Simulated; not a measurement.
# Atoms in RbMnF₃

RbMnF₃ (space group Pm3̄m, No. 221), a = 4.207 Å. The picture shows the structure after relaxing cell and atoms with PBEsol.

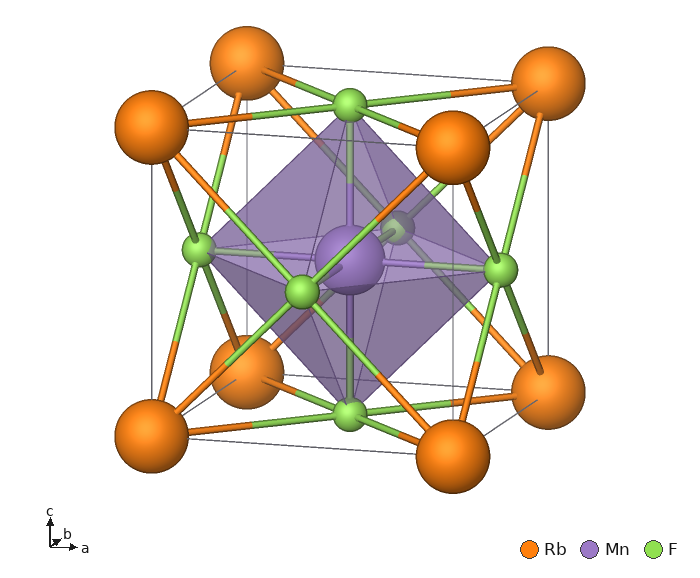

The Mn atoms sit inside the shaded polyhedra. Thin lines mark the conventional cell.

Each Rb has twelve F neighbours, 2.98 Å away, at the corners of a regular cuboctahedron. Each Mn has six F neighbours, 2.10 Å away, at the corners of a regular octahedron. The RbF₁₂ cuboctahedra share faces and corners with one another. The MnF₆ octahedra share corners with one another. Each F is bound to two Mn and four Rb. Taken together, the bonds run through the whole crystal in three dimensions.

The conventional cell holds 1 formula unit in 74.5 Å³, which makes a density of 4.40 g/cm³.

The run (cell relaxation, PBEsol, spin-polarised, RbMnF3, 10 atoms, k-mesh 6×6×6, cutoff 420 eV) took 23 s on 4 threads of Arm Neoverse V1, shared host.
